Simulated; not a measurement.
# MnPt: intrinsic spin Hall effect

Wanted: a Wannier model of MnPt with spin–orbit coupling and its spin Hall conductivity.

Method: LDA, plane waves, spinors with spin–orbit coupling; Wannier interpolation on the program's states.

### Step 1. The starting structure

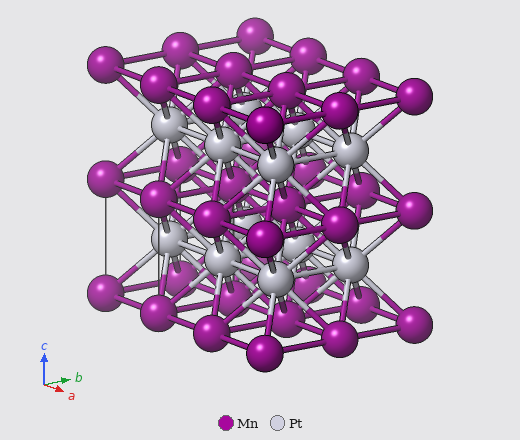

Start, viewed from a free direction; manganese purple, platinum light grey. 3×2×2 cells are drawn. Some periodic images of atoms are drawn too.

The cell is taken from the Crystallography Open Database. 

### Step 2. The state with spin–orbit coupling

Without spin–orbit coupling the anomalous Hall conductivity of a collinear magnet vanishes, so the run uses two-component states. It also sets the energy scale for the windows of the Wannier step. With the coupling on, the direction of the moments lowers the symmetry and decides which components may be finite. A path through the zone is solved too, as a test for the model.

Starting order: parallel moments, majority spin along (0.00, 0.00, 1.00).

Input file input.yaml:

```yaml
crystal:
  lattice:
    - [2.83, 0.0, 0.0]
    - [0.0, 2.83, 0.0]
    - [0.0, 0.0, 3.66]
  atoms:
    - { symbol: Mn, position: [0.0, 0.0, 0.0], spin: 3.5, spin_axis: [0.0, 0.0, 1.0] }
    - { symbol: Pt, position: [0.5, 0.5, 0.5] }
kpoints:
  mp_grid: { grid: [7, 7, 6] }
  band_path:
    path:
      - [0.0, 0.0, 0.0]
      - [0.0, 0.5, 0.0]
      - [0.5, 0.5, 0.0]
      - [0.0, 0.0, 0.0]
      - [0.0, 0.0, 0.5]
      - [0.0, 0.5, 0.5]
    npoints: 15
scf:
  occupations: { method: fermi_dirac, width: 0.05 }
  n_extra_bands: 21
  max_iter: 120
  mixing: { algorithm: anderson, beta: 0.1 }
hamiltonian:
  xc: lda
  pseudopotentials: { kind: nc_fr }
magnetization:
  noncollinear: true
  spin_orbit: true
basis:
  ecutwfc: 1040.0
output:
  write_bands: true
  eigenvalues: true
checkpoint:
  write: ck
```

Launch:

```bash
$ dft run input.yaml --threads 2 --pin off --max-ram 5120MiB --backend cpu --events-out ev --progress --plain --runs-dir out
```

What it wrote:

```text
Error: no pseudopotential record for Mn at <dir> Nothing was run.
  By this build's list the table `kind: nc_fr`, `accuracy: standard` of `hamiltonian.pseudopotentials` has no Mn in this build's library.
Fix: name a record of your own for Mn alone.
  For LDA this build's library has no other record for Mn that a `kind: nc_fr` deck can take. What follows is what a deck of another `kind` or functional would find; either is another calculation.
  For LDA it has Mn in tables that a scalar-relativistic kind selects in `hamiltonian.pseudopotentials`:
    kind: nc       accuracy: standard or stringent
    kind: paw      source: jth
  For PBE (`xc_functional: pbe` under `hamiltonian.pseudopotentials`) it has Mn under
    kind: nc_fr    accuracy: standard or stringent
    kind: paw_fr   source: dft (records made by j only under `magnetization.spin_orbit: true`) (the limits of `source: dft`: that key's Limitations)
  For PBEsol (`xc_functional: pbesol` under `hamiltonian.pseudopotentials`) it has Mn under
    kind: nc_fr    accuracy: standard or stringent
  To change Mn alone, name a record of the deck's `kind` under `hamiltonian.pseudopotentials.paw`, as `Mn: <path>` (`python -m dft.pseudopotential add <file.upf> <file.paw>` makes one from a UPF file).
  `python` is the interpreter of the environment that holds the engine's wheel, or a checkout's `.venv/bin/python`.
```

Wall time 0.5 s (2 threads of Arm Neoverse V2, shared host); peak memory 0.065 GiB.

The run ended with an error.

The program's message: “Error: no pseudopotential record for Mn at <dir> Nothing was run.”

### Step 3. Summary of results

```yaml
hall_conductivities: none obtained
```

In words: The self-consistent run ended with an error, so no Wannier model was built.

[Logs and program files are shortened in this print: banners, set-up blocks, solver, clock and traceback lines can be left out without a mark of their own.]

[Logs are printed without paths, hosts, clocks, repeated set-up lines and the standing remarks that a program may print on its own settings, such as how far it seeks lower states.]

[Hosts, paths, dates, database ids (printed as entryN), source tags and the programs' standing remarks are cut or masked in the printed files.]

[Where a cell is said to come from a database of computed structures, the database is the Materials Project.]

[Lattice constants of own cells that a recipe calls measured were typed without a cited source.]
